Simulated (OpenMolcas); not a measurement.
## Multiconfigurational calculation for Cr⁴⁺

Cr⁴⁺, among 6 point charges of −1.76 e at 1.79 Å, octahedron (Oh), whose field is part of the energies. Computed at this level: state-averaged CASSCF, active space 2 electrons in the shell 3d, basis ANO-RCC-VDZP, DKH2 scalar Hamiltonian, spin-orbit coupling by RASSI with atomic mean-field integrals (OpenMolcas).

### Summary

- outcome: converged
- energy of the lowest spin-free term: −1058.50214 hartree
- energy of the lowest spin-orbit level: −1058.50365 hartree
- largest spread among components of a term: 0.0 cm⁻¹
- hardware: 1 CPU thread, shared host
- wall time: 4.7 s

### Remarks

Without dynamic correlation the splittings between terms come out too large, often by 20 to 50 %. Caveats: point charges lack covalency, field too small at true ligand charges.

### Input
```
&GATEWAY
Coord
1

Cr 0.0 0.0 0.0
Basis=ANO-RCC-VDZP
Group=XYZ
NoMove
AngMom=0.0 0.0 0.0
AMFI
XField
3 Angstrom 0
1.790000 0.000000 0.000000 -1.760000
0.000000 1.790000 0.000000 -1.760000
0.000000 0.000000 1.790000 -1.760000
&SEWARD
&RASSCF
FileOrb=start.orb
Symmetry=1
Spin=3
nActEl=2 0 0
Inactive=3 6
Ras2=5 0
CIRoot=10 10 1
SDav=10
CIMx=300
Iter=120 100
PrWF=0.3
OrbListing=Nothing
MaxOrb=0
>>> COPY $Project.JobIph JOB001
&RASSCF
FileOrb=start.orb
Symmetry=1
Spin=1
nActEl=2 0 0
Inactive=3 6
Ras2=5 0
CIRoot=15 15 1
SDav=15
CIMx=300
Iter=120 100
PrWF=0.3
OrbListing=Nothing
MaxOrb=0
>>> COPY $Project.JobIph JOB002
&RASSI
NrOfJobIphs=2 10 15
1 2 3 4 5 6 7 8 9 10
1 2 3 4 5 6 7 8 9 10 11 12 13 14 15
IphNames
JOB001
JOB002
EJob
SpinOrbit
DIPRint=1.0
SOCoupling=1000.0
Subsets=2
Property=9
'ANGMOM' 1 'ANGMOM' 2 'ANGMOM' 3 'MLTPL  1' 1 'MLTPL  1' 2 'MLTPL  1' 3
'AMFI' 1 'AMFI' 2 'AMFI' 3
SOProperty=3
'ANGMOM' 1 'ANGMOM' 2 'ANGMOM' 3
```

The file start.orb holds starting orbitals from an earlier step. A driver script formed the levels outside the program, from RASSI's spin-orbit matrix and the active-space energies, averaged over the components of each term or state.

Run as:
```bash
OMP_NUM_THREADS=1 MOLCAS_MEM=1689 MOLCAS_PROJECT=a pymolcas a.inp > a.log  # once for each step of the input, in one work folder
```

### The program's output (extracts)
```
--- SEWARD ---
Basis set label: CR.ANO-RCC...5S4P2D1F.

      Electronic valence basis set:
      ------------------
      Associated Effective Charge  24.000000 au
      Associated Actual Charge     24.000000 au
      Nuclear Model: Point charge

      Shell  nPrim  nBasis  Cartesian Spherical Contaminant
         s      21       5        X
         p      15       4        X
         d      10       2                 X
         f       6       1                 X
                  Relativistic Douglas-Kroll-Hess integrals:
                    - DKH order of Hamiltonian: 2
                    - DKH order of Properties : 0
                  Atomic mean-field integrals
--- RASSCF ---
Wave function specifications:
      -----------------------------

      Number of closed shell electrons          18
      Number of electrons in active shells       2
      Max number of holes in RAS1 space          0
      Max nr of electrons in RAS3 space          0
      Number of inactive orbitals                9
      Number of active orbitals                  5
      Number of secondary orbitals              20
      Spin quantum number                      1.0
      State symmetry                             1
Orbital specifications:
      -----------------------

      Symmetry species                           1   2
                                                ag  au
      Frozen orbitals                            0   0
      Inactive orbitals                          3   6
      Active orbitals                            5   0
      RAS1 orbitals                              0   0
      RAS2 orbitals                              5   0
      RAS3 orbitals                              0   0
      Secondary orbitals                         7  13
      Deleted orbitals                           0   0
      Number of basis functions                 15  19
      Number of CSFs                            10
      Number of root(s) required                10
      Iter CI   SX   CI       RASSCF       Energy    max ROT     max BLB   max BLB  Level Ln srch  Step   QN
          iter iter root      energy       change     param      element    value   shift minimum  type update
 Nr of preliminary CI iterations:   1
      Total energies have been shifted. Add                -1000.00 au
        1   1    6    0   -58.02794240    0.00E+00  -3.01E-01*   4  10 2 -5.96E-01*  0.00   0.00    SX    NO
        2   1    6    0   -58.44897056   -4.21E-01*  3.39E-02    6  12 2  1.78E-01*  0.23   0.00    SX    NO
        3   1    5    0   -58.46127982   -1.23E-02* -1.89E-02    4  10 2 -2.04E-02*  0.16   0.00    SX    NO
        4   1    5    0   -58.46201307   -7.33E-04*  4.96E-03    6  12 2  1.04E-02*  0.18   0.00    SX    NO
        5   1    5    0   -58.46208385   -7.08E-05* -1.27E-03    6  12 2 -2.83E-03*  0.17   0.76    QN   YES
        6   1    3    0   -58.46209149   -7.64E-06*  1.65E-05    3  10 1  3.36E-05   0.18   1.00    QN   YES
        7   1    3    0   -58.46209149   -1.30E-09  -1.35E-06    3  10 1  6.16E-06   0.18   1.11    QN   YES
      Convergence after  7 iterations
        8   1    3    0   -58.46209149   -1.68E-11  -1.35E-06    3  10 1  2.05E-07   0.18   1.11    QN   YES
      Natural orbitals and occupation numbers for root  1
      sym 1:  -0.000000   0.866726   0.133274   0.866726   0.133274
      Natural orbitals and occupation numbers for root  2
      sym 1:   0.948934   0.051066   0.948934   0.051066  -0.000000
      Natural orbitals and occupation numbers for root  3
      sym 1:  -0.000000   0.948880   0.051120   0.948880   0.051120
::    RASSCF root number  1 Total energy:  -1058.50213918
::    RASSCF root number  2 Total energy:  -1058.50213918
::    RASSCF root number  3 Total energy:  -1058.50213918
::    RASSCF root number  4 Total energy:  -1058.48377463
::    RASSCF root number  5 Total energy:  -1058.48377463
::    RASSCF root number  6 Total energy:  -1058.48377463
::    RASSCF root number  7 Total energy:  -1058.46155575
::    RASSCF root number  8 Total energy:  -1058.40053924
::    RASSCF root number  9 Total energy:  -1058.40053924
::    RASSCF root number 10 Total energy:  -1058.40053924
--- RASSCF ---
Wave function specifications:
      -----------------------------

      Number of closed shell electrons          18
      Number of electrons in active shells       2
      Max number of holes in RAS1 space          0
      Max nr of electrons in RAS3 space          0
      Number of inactive orbitals                9
      Number of active orbitals                  5
      Number of secondary orbitals              20
      Spin quantum number                      0.0
      State symmetry                             1
Orbital specifications:
      -----------------------

      Symmetry species                           1   2
                                                ag  au
      Frozen orbitals                            0   0
      Inactive orbitals                          3   6
      Active orbitals                            5   0
      RAS1 orbitals                              0   0
      RAS2 orbitals                              5   0
      RAS3 orbitals                              0   0
      Secondary orbitals                         7  13
      Deleted orbitals                           0   0
      Number of basis functions                 15  19
      Number of CSFs                            15
      Number of root(s) required                15
      Iter CI   SX   CI       RASSCF       Energy    max ROT     max BLB   max BLB  Level Ln srch  Step   QN
          iter iter root      energy       change     param      element    value   shift minimum  type update
 Nr of preliminary CI iterations:   1
      Total energies have been shifted. Add                -1000.00 au
        1   1    3    0   -58.37733679    0.00E+00  -1.73E-02    7  14 1 -8.61E-03*  0.17   0.00    SX    NO
        2   1    5    0   -58.37794847   -6.12E-04*  2.52E-03    4  12 2 -8.17E-03*  0.16   0.00    SX    NO
        3   1    5    0   -58.37798088   -3.24E-05*  1.16E-03    4  12 2  1.66E-03*  0.16   0.00    SX    NO
        4   1    4    0   -58.37798377   -2.89E-06* -3.22E-04    4  12 2 -6.34E-04*  0.16   0.00    SX    NO
        5   1    4    0   -58.37798405   -2.83E-07* -8.19E-05    4  12 2  1.89E-04*  0.16   0.76    QN   YES
        6   1    3    0   -58.37798408   -3.16E-08*  6.64E-07    3  10 1 -2.11E-06   0.16   1.00    QN   YES
        7   1    2    0   -58.37798408   -3.87E-12   8.55E-08    3  10 1 -3.36E-07   0.16   1.11    QN   YES
      Convergence after  7 iterations
        8   1    2    0   -58.37798408   -2.27E-13   8.55E-08    4  12 2  2.53E-08   0.16   1.11    QN   YES
      Natural orbitals and occupation numbers for root  1
      sym 1:   0.003757   0.664251   0.853926   0.157016   0.321049
      Natural orbitals and occupation numbers for root  2
      sym 1:   0.003233   0.308091   0.678444   0.850524   0.159709
      Natural orbitals and occupation numbers for root  3
      sym 1:   0.000184   0.759333   0.244154   0.705980   0.290349
::    RASSCF root number  1 Total energy:  -1058.42435273
::    RASSCF root number  2 Total energy:  -1058.42435273
::    RASSCF root number  3 Total energy:  -1058.42435273
::    RASSCF root number  4 Total energy:  -1058.41960973
::    RASSCF root number  5 Total energy:  -1058.41960973
::    RASSCF root number  6 Total energy:  -1058.38121065
::    RASSCF root number  7 Total energy:  -1058.38121065
::    RASSCF root number  8 Total energy:  -1058.38121065
::    RASSCF root number  9 Total energy:  -1058.37096007
::    RASSCF root number 10 Total energy:  -1058.37096007
::    RASSCF root number 11 Total energy:  -1058.37096007
::    RASSCF root number 12 Total energy:  -1058.36985629
::    RASSCF root number 13 Total energy:  -1058.36203126
::    RASSCF root number 14 Total energy:  -1058.36203126
::    RASSCF root number 15 Total energy:  -1058.20705263
--- RASSI ---
SPIN-FREE ENERGIES:
  (Shifted by EMIN (a.u.) =      -1058.5021391755)

 SF State       Relative EMIN(au)   Rel lowest level(eV)    D:o, cm**(-1)      L_eff

     1             0.0000000000        0.0000000000              0.0000         3.0
     2             0.0000000000        0.0000000000              0.0000         3.0
     3             0.0000000000        0.0000000000              0.0000         3.0
     4             0.0183645450        0.4997247272           4030.5517         3.0
     5             0.0183645450        0.4997247272           4030.5517         3.0
     6             0.0183645450        0.4997247272           4030.5517         3.0
     7             0.0405834247        1.1043312460           8907.0322         3.0
    11             0.0777864476        2.1166770693          17072.1519         2.2
    12             0.0777864476        2.1166770693          17072.1519         2.2
    13             0.0777864476        2.1166770693          17072.1519         2.2
    14             0.0825294489        2.2457407119          18113.1204         2.5
    15             0.0825294489        2.2457407119          18113.1204         2.5
    10             0.1015999395        2.7646751975          22298.6093         1.0
     8             0.1015999395        2.7646751975          22298.6093         1.0
     9             0.1015999395        2.7646751975          22298.6093         1.0
    16             0.1209285228        3.2906327431          26540.7430         3.9
    17             0.1209285228        3.2906327431          26540.7430         3.9
    18             0.1209285228        3.2906327431          26540.7430         3.9
    19             0.1311791093        3.5695654094          28790.4866         4.0
    20             0.1311791093        3.5695654094          28790.4866         4.0
    21             0.1311791093        3.5695654094          28790.4866         4.0
    22             0.1322828811        3.5996005716          29032.7366         3.9
    23             0.1401079120        3.8125305089          30750.1323         3.7
    24             0.1401079120        3.8125305089          30750.1323         3.7
    25             0.2950865473        8.0297140156          64764.0112         0.4
     Dipole printing threshold changed to   1.00000000E+00
Eigenvalues of complex Hamiltonian:
   -----------------------------------
  (Shifted by EMIN (a.u.) =      -1058.5021391755)

 SO State       Relative EMIN(au)   Rel lowest level(eV)    D:o, cm**(-1)     J-value

     1            -0.0015080496        0.0000000000              0.0000         1.9
     2            -0.0015080496        0.0000000000              0.0000         2.2
     3            -0.0012785885        0.0062439532             50.3609         2.1
     4            -0.0012785885        0.0062439532             50.3609         2.2
     5            -0.0012785885        0.0062439532             50.3609         2.2
     6             0.0009970718        0.0681678241            549.8106         2.3
     7             0.0009970718        0.0681678241            549.8106         3.0
     8             0.0009970718        0.0681678241            549.8106         3.0
     9             0.0022443807        0.1021088294            823.5632         3.2
    10             0.0176077378        0.5201670740           4195.4304         2.4
    11             0.0178327276        0.5262893589           4244.8099         2.4
    12             0.0178327276        0.5262893589           4244.8099         2.4
    13             0.0178327276        0.5262893589           4244.8099         2.5
    14             0.0188583741        0.5541986220           4469.9133         2.9
    15             0.0188583741        0.5541986220           4469.9133         2.9
    16             0.0188583741        0.5541986220           4469.9133         2.4
    17             0.0190430152        0.5592229610           4510.4374         3.1
    18             0.0190430152        0.5592229610           4510.4374         2.6
    19             0.0407603269        1.1501811175           9276.8363         2.6
    20             0.0407603269        1.1501811175           9276.8363         2.9
    21             0.0407603269        1.1501811175           9276.8363         2.6
    22             0.0777144911        2.1557551543          17387.3379         1.9
    23             0.0777144911        2.1557551543          17387.3379         1.5
    24             0.0777144911        2.1557551543          17387.3379         1.8
    25             0.0823466094        2.2818015137          18403.9704         2.1
    26             0.0823466094        2.2818015137          18403.9704         1.9
    27             0.1000182764        2.7626720699          22282.4530         0.1
    28             0.1008466642        2.7852136501          22464.2631         0.7
    29             0.1008466642        2.7852136501          22464.2631         0.7
    30             0.1008466642        2.7852136501          22464.2631         1.0
    31             0.1025022880        2.8302654686          22827.6305         1.8
    32             0.1025022880        2.8302654686          22827.6305         1.8
    33             0.1025022880        2.8302654686          22827.6305         1.0
    34             0.1025596668        2.8318268255          22840.2237         2.0
    35             0.1025596668        2.8318268255          22840.2237         1.0
    36             0.1209748274        3.3329288740          26881.8843         2.9
    37             0.1209748274        3.3329288740          26881.8843         3.3
    38             0.1209748274        3.3329288740          26881.8843         3.0
    39             0.1311982909        3.6111234876          29125.6752         1.6
    40             0.1311982909        3.6111234876          29125.6752         3.8
    41             0.1311982909        3.6111234876          29125.6752         3.8
Weights of the five most important spin-orbit-free states for each spin-orbit state.

 SO State  Total energy (au)           Spin-free states, spin, and weights
 -------------------------------------------------------------------------------------------------------
    1        -0.001508       3 1.0  0.4902    2 1.0  0.3774    1 1.0  0.1157    6 1.0  0.0089    5 1.0  0.0042
    2        -0.001508       1 1.0  0.5398    2 1.0  0.2781    3 1.0  0.1653    4 1.0  0.0077    5 1.0  0.0065
    3        -0.001279       3 1.0  0.4546    2 1.0  0.3743    1 1.0  0.1644    4 1.0  0.0028    5 1.0  0.0024
    4        -0.001279       3 1.0  0.3704    1 1.0  0.3371    2 1.0  0.2859    4 1.0  0.0023    6 1.0  0.0021
    5        -0.001279       1 1.0  0.4919    2 1.0  0.3332    3 1.0  0.1683    6 1.0  0.0031    5 1.0  0.0021
    6         0.000997       3 1.0  0.4891    2 1.0  0.4843    1 1.0  0.0196    4 1.0  0.0034    5 1.0  0.0034
    7         0.000997       3 1.0  0.4955    1 1.0  0.4850    2 1.0  0.0125    4 1.0  0.0034    6 1.0  0.0034
    8         0.000997       2 1.0  0.4962    1 1.0  0.4884    3 1.0  0.0084    5 1.0  0.0034    6 1.0  0.0034
    9         0.002244       2 1.0  0.3333    1 1.0  0.3333    3 1.0  0.3333   22 0.0  0.0001   10 1.0  0.0000
   10         0.017608       6 1.0  0.3333    4 1.0  0.3333    5 1.0  0.3333    7 1.0  0.0000    2 1.0  0.0000
   11         0.017833       6 1.0  0.4917    5 1.0  0.4880    7 1.0  0.0093    4 1.0  0.0037    1 1.0  0.0032
   12         0.017833       6 1.0  0.4917    4 1.0  0.4880    7 1.0  0.0093    5 1.0  0.0037    1 1.0  0.0032
```

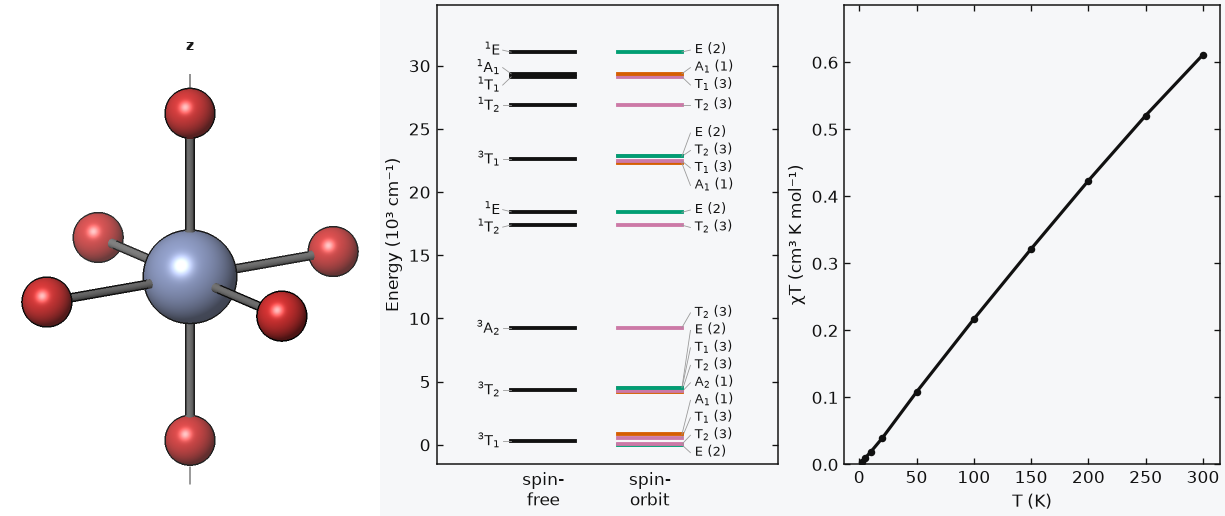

Cr⁴⁺ (3d²) among 6 point charges of −1.76 e at 1.79 Å, arranged as: octahedron (Oh), with its levels and susceptibility. Labels give the representation in O, Td, D4 or D3 as the site allows (double group for half-integer spin) where it could be assigned and, in brackets, the degeneracy; spin-free states, where drawn, share the zero of the spin-orbit levels. Powder susceptibility by Van Vleck's formula. The ground level is E, doubly degenerate, 100 % from states of spin multiplicity 3. Its principal g values are all close to zero. The next level lies at 50 cm⁻¹ (T₂). The lowest spin-free state is ³T₁, from the free-ion F term; of the same spin there follow at 4,030 cm⁻¹ (³T₂), 8,910 cm⁻¹ (³A₂) and 22,300 cm⁻¹ (³T₁) above it. A ligand-field fit to the spin-free states gives |10Dq| = 5,000 cm⁻¹, B = 1,270 and C = 4,740 cm⁻¹ (rms misfit 90 cm⁻¹). χT is close to 0 cm³ K mol⁻¹ at 2 K and 0.611 at 300 K, an effective moment of 2.21 μB.
